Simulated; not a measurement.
**Geometry relaxation, with input and output: MoSi2 (part 1 of 2)**

- system: MoSi2 (I4/mmm, 12 atoms in the cell)
- method: DFT PBEsol, scalar-relativistic, plane waves, PAW, no spin polarisation

The structure derives from an entry of the Crystallography Open Database. It belongs to a series of runs on one base structure; here: 0 of 8 Si sites taken by Ge, cell and atoms relaxed.

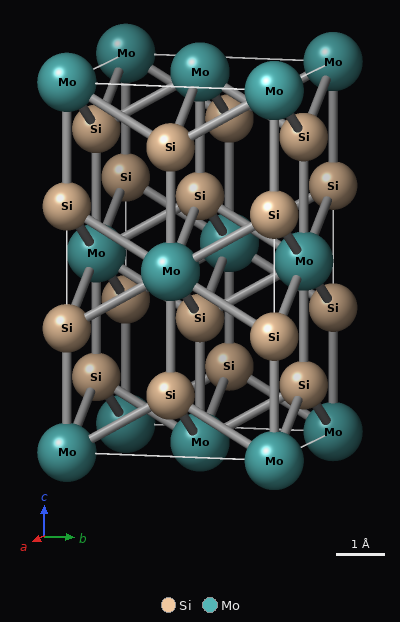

Figure 1. The structure as given in the input (ball-and-stick view of the cell of the calculation, seen slightly off an axis). An atom can appear more than once, as a periodic image.

## The input
```yaml
crystal:
  lattice:
    - [3.1900701689, -3.1900701689, 0.0]
    - [-3.1900701689, -3.1900701689, 0.0]
    - [0.0, 0.0, -7.8213840143]
  atoms:
    - { symbol: Si, position: [0.0, 0.0, 0.6649403351] }
    - { symbol: Si, position: [0.5, 0.0, 0.1649403351] }
    - { symbol: Si, position: [0.5, 0.5, 0.6649403351] }
    - { symbol: Si, position: [0.0, 0.5, 0.1649403351] }
    - { symbol: Si, position: [0.0, 0.0, 0.3350596649] }
    - { symbol: Si, position: [0.5, 0.0, 0.8350596649] }
    - { symbol: Si, position: [0.5, 0.5, 0.3350596649] }
    - { symbol: Si, position: [0.0, 0.5, 0.8350596649] }
    - { symbol: Mo, position: [0.0, 0.5, 0.5] }
    - { symbol: Mo, position: [0.5, 0.5, 0.0] }
    - { symbol: Mo, position: [0.5, 1.0, 0.5] }
    - { symbol: Mo, position: [0.0, 1.0, 0.0] }
basis:
  ecutwfc: 420
kpoints:
  mp_grid: { grid: [8, 8, 6] }
hamiltonian:
  xc: pbesol
scf:
  occupations: { method: gaussian, width: 0.1 }
output:
  forces: true
  stress: true
  eigenvalues: true
relax:
  adjacent_minimum: "off"
  f_tol: 0.015
  max_steps: 60
  cell: { stress_tol: 0.15 }
```

Launched with:
```bash
dft run input.yaml --threads 2 --pin off --max-ram 5120MiB --backend cpu --events-out ev --progress --plain --runs-dir out
```

## Log
```
Engine: dft, x86_64-unknown-linux-gnu
Pseudopotentials: kind: paw
Pseudopotential: Si, paw, valence charge 4, recommended cutoff 420 eV (normal), Si.paw
Pseudopotential: Mo, paw, valence charge 14, recommended cutoff 420 eV (normal), Mo.paw
Functional definition: PBEsol
  exchange = pbesol_x
  correlation = pbesol_c
Crystal: 12 atoms, lattice volume = 159.189 Å³
Basis set: ecut = 420 eV, 3083 PW (Γ), exchange–correlation on 64×64×108 points (8 copies of the dense FFT grid, shifted against one another)
Bands: 56, of which v1, the nominal top of the filled ones, is band 44 counted from 1 (43 counted from 0)
Symmetry: 64 space group operations
Space group: I4/mmm (ITA 139), of the structure as read, at distance tolerance 5.4e-5 Å
k-points: 60 of 384
Non-local potential: Si, projectors of the file, l = 0: 2, l = 1: 2, l = 2: 2
Non-local potential: Mo, projectors of the file, l = 0: 3, l = 1: 2, l = 2: 2, l = 3: 1
PAW form: soft (Blöchl's): semilocal exchange-correlation on the pseudo side does not see the compensation charge
PAW frozen core: Si, regenerated for the run's functional, and the local potential with it (the file was generated under x = pbe(κ = 0.804, μ = 0.2195149727645171), c = pbe(β = 0.06672455060314922))
PAW frozen core: Mo, regenerated for the run's functional, and the local potential with it (the file was generated under x = pbe(κ = 0.804, μ = 0.2195149727645171), c = pbe(β = 0.06672455060314922))
PAW one-centre angular grid: Si, 110 points (default); XC on 64 Gauss nodes
PAW one-centre angular grid: Mo, 590 points (default); XC on 64 Gauss nodes
Initial density: superposition of atomic densities (neutral atoms: chi_scale 0, normalization atom), corrected by the library's trained network
Initial wavefunctions: pseudopotential atomic-orbital guess
Functional: x = pbesol(κ = 0.804, μ = 0.12345679012345678), c = pbesol(β = 0.046)
SCF iter   1: F=—  HF=-24569.069980 eV  |F-HF|=—  |Δ(HF+E_count)|=         —  Δρ=4.83e-3  dr2=2.48e-2  ethr=1.77e-3  ⟨swp⟩=7.2  Hψ=14022  notcnv=0  defer=2
preconditioner: auto → Kerker (q_TF=auto, 2.472 Å⁻¹)  [metal: Δε(μ)=0.136 eV  Ē_g=7.261 eV  σ=0.100 eV  W_gap=0.49  n_scr=38 (ndim 8)  ℏωp=22.0 eV  f_vac=0.000  D(μ)=1.30/eV (n_scr^D=2)]
SCF iter   2: F=—  HF=-24569.066385 eV  |F-HF|=—  |Δ(HF+E_count)|=   3.59e-3  Δρ=2.58e-3  dr2=8.05e-3  ethr=2.82e-5  ⟨swp⟩=1.7  Hψ=4067  notcnv=0  defer=2
preconditioner: auto → Resta (q_TF=auto, 2.472 Å⁻¹)  ε∞=10.2  [insulator: Δε(μ)=0.154 eV  Ē_g=7.256 eV  σ=0.100 eV  W_gap=0.53  n_scr=38 (ndim 8)  ℏωp=22.0 eV  f_vac=0.000  D(μ)=1.27/eV (n_scr^D=2)  ε∞_Penn≈10.2]
SCF iter   3: F=—  HF=-24569.064627 eV  |F-HF|=—  |Δ(HF+E_count)|=   1.76e-3  Δρ=3.21e-4  dr2=2.26e-4  ethr=9.14e-6  ⟨swp⟩=2.3  Hψ=4738  notcnv=0  defer=2
SCF iter   4: F=—  HF=-24569.064578 eV  |F-HF|=—  |Δ(HF+E_count)|=   4.91e-5  Δρ=8.75e-5  dr2=1.35e-5  ethr=2.57e-7  ⟨swp⟩=2.0  Hψ=4649  notcnv=0  defer=2
SCF iter   5: F=—  HF=-24569.064515 eV  |F-HF|=—  |Δ(HF+E_count)|=   6.28e-5  Δρ=2.29e-5  dr2=1.09e-6  ethr=1.54e-8  ⟨swp⟩=2.6  Hψ=5300  notcnv=0  defer=2
SCF iter   6: F=—  HF=-24569.064514 eV  |F-HF|=—  |Δ(HF+E_count)|=   2.14e-7  Δρ=6.41e-6  dr2=1.08e-7  ethr=1.14e-10  ⟨swp⟩=11.4  Hψ=14464  notcnv=0
SCF iter   7: F=-24569.064514 eV  HF=-24569.064514 eV  |F-HF|=4.16e-9  |Δ(HF+E_count)|=   2.15e-8  Δρ=1.30e-6  dr2=4.88e-9  ethr=1.14e-10  ⟨swp⟩=6.2  Hψ=9118  notcnv=0
SCF 1 converged in 7 iterations: F = -24569.064514 eV  dr2 = 4.88e-9
  greatest PAW one-centre occupation: 0.999 electrons in one spin orbital (limit 2), on the Mo atom at site 11 (counted from 0), in its partial waves of l = 0
relax step   1: F+E_penalty+E_count = -24569.06451447 eV  Δ(F+E_penalty+E_count) = +0.000e0 eV  max|allowed force component| = 2.332e-2 eV/Å  Δτ_max = 0.0000 Å  P = -0.008 GPa  Ω = 159.189 Å³  (7 SCF iters, dr2 threshold 1.00e-7 eV, accepted)
Crystal: 12 atoms, lattice volume = 159.208 Å³
Initial density: handed on by an earlier stage of this run
Initial wavefunctions: those handed on with the density
iter 1 solved again at ethr=9.07e-9 eV; its pass at ethr=3.10e-3 eV (dr2=7.98e-6 eV) is discarded
SCF iter   1: F=—  HF=-24569.064707 eV  |F-HF|=—  |Δ(HF+E_count)|=         —  Δρ=9.27e-5  dr2=9.49e-6  ethr=9.07e-9  ⟨swp⟩=3.0  Hψ=15524  notcnv=0
preconditioner: auto → Resta (q_TF=auto, 2.472 Å⁻¹)  ε∞=10.2  [insulator: Δε(μ)=0.181 eV  Ē_g=7.251 eV  σ=0.100 eV  W_gap=0.58  n_scr=38 (ndim 8)  ℏωp=22.0 eV  f_vac=0.000  D(μ)=1.23/eV (n_scr^D=2)  ε∞_Penn≈10.2]
SCF iter   2: F=—  HF=-24569.064639 eV  |F-HF|=—  |Δ(HF+E_count)|=   6.81e-5  Δρ=4.82e-5  dr2=2.63e-6  ethr=9.07e-9  ⟨swp⟩=1.6  Hψ=4268  notcnv=0
iter 3 did not close the SCF: its close was put off for the readings that it lacked (scf_convergence_deferred on its scf_iter line)
SCF iter   3: F=-24569.064638 eV  HF=-24569.064638 eV  |F-HF|=1.54e-8  |Δ(HF+E_count)|=   8.95e-7  Δρ=4.94e-6  dr2=3.37e-8  ethr=2.99e-9  ⟨swp⟩=2.6  Hψ=5391  notcnv=0
iter 4 did not close the SCF: its close was put off for the readings that it lacked (scf_convergence_deferred on its scf_iter line)
SCF iter   4: F=-24569.064638 eV  HF=-24569.064638 eV  |F-HF|=3.49e-10  |Δ(HF+E_count)|=   9.86e-9  Δρ=7.71e-7  dr2=7.27e-10  ethr=3.83e-11  ⟨swp⟩=2.1  Hψ=5094  notcnv=0
iter 5 did not close the SCF: its close was put off for the readings that it lacked (scf_convergence_deferred on its scf_iter line)
SCF iter   5: F=-24569.064638 eV  HF=-24569.064638 eV  |F-HF|=0.00e0  |Δ(HF+E_count)|=  1.35e-10  Δρ=1.49e-7  dr2=2.17e-11  ethr=1.00e-12  ⟨swp⟩=2.4  Hψ=4763  notcnv=0
SCF iter   6: F=-24569.064638 eV  HF=-24569.064638 eV  |F-HF|=7.28e-12  |Δ(HF+E_count)|=  3.64e-12  Δρ=1.85e-8  dr2=3.55e-13  ethr=1.00e-12  ⟨swp⟩=1.1  Hψ=7094  notcnv=0
SCF 2 converged in 6 iterations: F = -24569.064638 eV  dr2 = 3.55e-13
relax step   2: F+E_penalty+E_count = -24569.06463794 eV  Δ(F+E_penalty+E_count) = -1.235e-4 eV  max|allowed force component| = 5.059e-3 eV/Å  Δτ_max = 0.0009 Å  P = -0.003 GPa  Ω = 159.208 Å³  energy of the carried Pulay correction = -3.957e-6 eV  (6 SCF iters, dr2 threshold 3.40e-8 eV, accepted)
Initial wavefunctions: pseudopotential atomic-orbital guess (no wavefunctions were taken with the density)
iter 1 solved again at ethr=1.88e-7 eV; its pass at ethr=3.10e-3 eV (dr2=1.65e-4 eV) is discarded
SCF iter   1: F=—  HF=-24569.064705 eV  |F-HF|=—  |Δ(HF+E_count)|=         —  Δρ=1.85e-6  dr2=3.38e-9  ethr=1.88e-7  ⟨swp⟩=3.1  Hψ=22133  notcnv=0
eigensolver tolerance schedule: the retry pair's looser diagonalisation over-reported the residual by 48836.06 of it (diagonalisation noise at an unbounded share of the residual, at the tolerance the schedule requests for it); recorded, not acted on — ethr = c·dr2/N_el stays at c = 1.0e-1
preconditioner: auto → Resta (q_TF=auto, 2.472 Å⁻¹)  ε∞=10.2  [insulator: Δε(μ)=0.181 eV  Ē_g=7.252 eV  σ=0.100 eV  W_gap=0.58  n_scr=38 (ndim 8)  ℏωp=22.0 eV  f_vac=0.000  D(μ)=1.23/eV (n_scr^D=2)  ε∞_Penn≈10.2]
SCF iter   2: F=—  HF=-24569.064643 eV  |F-HF|=—  |Δ(HF+E_count)|=   6.25e-5  Δρ=9.08e-7  dr2=8.77e-10  ethr=3.84e-12  ⟨swp⟩=3.2  Hψ=7863  notcnv=0
iter 3 did not close the SCF: its close was put off for the readings that it lacked (scf_convergence_deferred on its scf_iter line)
SCF iter   3: F=-24569.064643 eV  HF=-24569.064643 eV  |F-HF|=1.60e-10  |Δ(HF+E_count)|=  1.82e-11  Δρ=6.31e-7  dr2=3.73e-10  ethr=1.00e-12  ⟨swp⟩=1.0  Hψ=3360  notcnv=0
iter 4 did not close the SCF: its close was put off for the readings that it lacked (scf_convergence_deferred on its scf_iter line)
SCF iter   4: F=-24569.064643 eV  HF=-24569.064643 eV  |F-HF|=1.09e-11  |Δ(HF+E_count)|=  1.46e-11  Δρ=6.49e-8  dr2=2.87e-12  ethr=1.00e-12  ⟨swp⟩=1.2  Hψ=3383  notcnv=0
iter 5 did not close the SCF: its close was put off for the readings that it lacked (scf_convergence_deferred on its scf_iter line)
SCF iter   5: F=-24569.064643 eV  HF=-24569.064643 eV  |F-HF|=3.64e-12  |Δ(HF+E_count)|=  3.64e-12  Δρ=1.58e-8  dr2=2.79e-13  ethr=1.00e-12  ⟨swp⟩=1.0  Hψ=3360  notcnv=0
iter 6 did not close the SCF: its close was put off for the readings that it lacked (scf_convergence_deferred on its scf_iter line)
SCF iter   6: F=-24569.064643 eV  HF=-24569.064643 eV  |F-HF|=0.00e0  |Δ(HF+E_count)|=    0.00e0  Δρ=8.29e-9  dr2=4.86e-14  ethr=1.00e-12  ⟨swp⟩=1.0  Hψ=3360  notcnv=0
SCF iter   7: F=-24569.064643 eV  HF=-24569.064643 eV  |F-HF|=3.64e-12  |Δ(HF+E_count)|=  3.64e-12  Δρ=3.36e-9  dr2=1.42e-14  ethr=1.00e-12  ⟨swp⟩=2.6  Hψ=8029  notcnv=0
the search or the solves at the SCF's close seem to have found levels that the self-consistency loop had missed (the run counts 1). By its estimate they hold under 1e-12 electrons; where the run keeps them, the occupations were computed again with them
SCF 3 converged in 7 iterations: F = -24569.064643 eV  dr2 = 1.42e-14
relax step   3: F+E_penalty+E_count = -24569.06464292 eV  Δ(F+E_penalty+E_count) = -4.977e-6 eV  max|allowed force component| = 5.062e-3 eV/Å  Δτ_max = 0.0000 Å  P = -0.003 GPa  Ω = 159.208 Å³  stress off target by 5.89e-2 GPa  SCF on the basis re-selected at this cell (its energy is not comparable with the rows above)  (7 SCF iters)
```

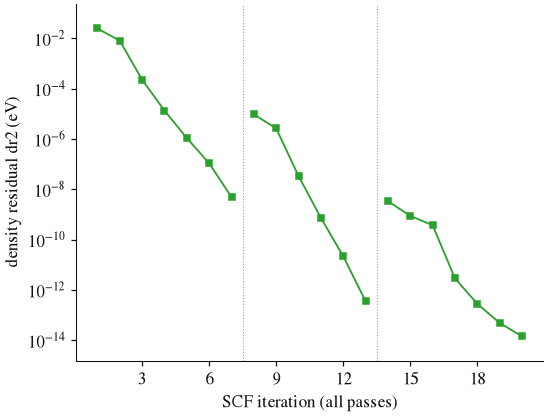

Figure 2. Convergence of the self-consistent field: density residual dr2 against the SCF iteration. The dotted lines part the SCF passes of the relaxation: geometry steps, rejected trials and re-solves on a re-selected basis. The passes take 7, 6 and 7 iterations.

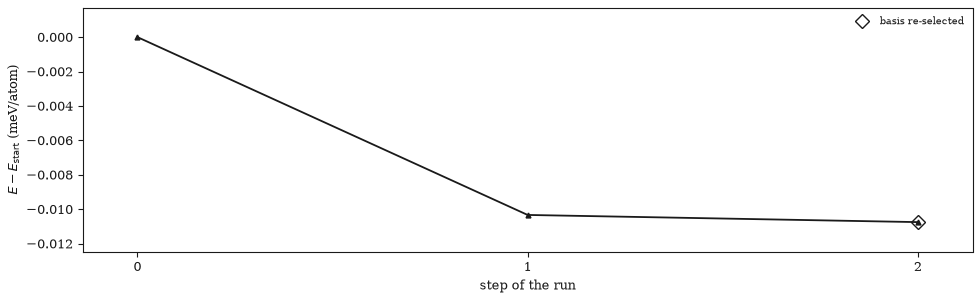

Figure 3. Progress of the relaxation, step by step (the first geometry is step 0 here and step 1 in the log). The energy falls by next to nothing (0.0 meV per atom) in 1 geometry step. Largest force component: 0.023 eV/Å at the start, 0.0051 eV/Å at the end. Pressure: −0.01 GPa at the start and 0.00 GPa at the end. The atoms keep their places relative to the cell (all moves are under 0.005 Å). The space group stays I4/mmm (No. 139). A last SCF at the same geometry on a re-selected plane-wave basis shifts the energy by next to nothing (0.0 meV per atom). (Atoms are counted from 1 in the order of the input.)

```
basis re-selected at this cell: Δ(F+E_penalty+E_count) = -4.977e-6 eV, ΔP = +0.000 GPa vs the last step (what re-selecting the basis moved, of the pressure what is left beyond the Pulay correction that the steps carried, after the strain that the cell walked since its last selection, with what the two solves' SCF thresholds leave and, on support functions, any second-order correction that the steps lacked; it is no measure of the basis error at this ecutwfc). This SCF's stress stands 5.89e-2 GPa from its target on what of the cell is left free (relax.cell.stress_tol is 1.50e-1 GPa) and its largest allowed force component is 5.06e-3 eV/Å (relax.f_tol is 1.50e-2 eV/Å): within both
SCF converged after 7 iterations
Free energy (F): -24569.064643 eV
Harris-Foulkes:  -24569.064643 eV  (|F-HF|=3.64e-12)
Internal energy: -24569.058516 eV  (E = F + TS)
E sigma→0 (E₀):  -24569.061579 eV
Entropy (-TS):   -0.006127 eV (-0.511 meV/atom)
Fermi energy:    16.059314 eV
```

Timing: the PBEsol cell relaxation behind this (12 atoms in its input) took 32 s (wall time) on 2 threads of Intel Xeon 6975P-C (Granite Rapids), with a peak memory of 0.78 GiB. The host was shared, so the time is rough. The program was a development build.
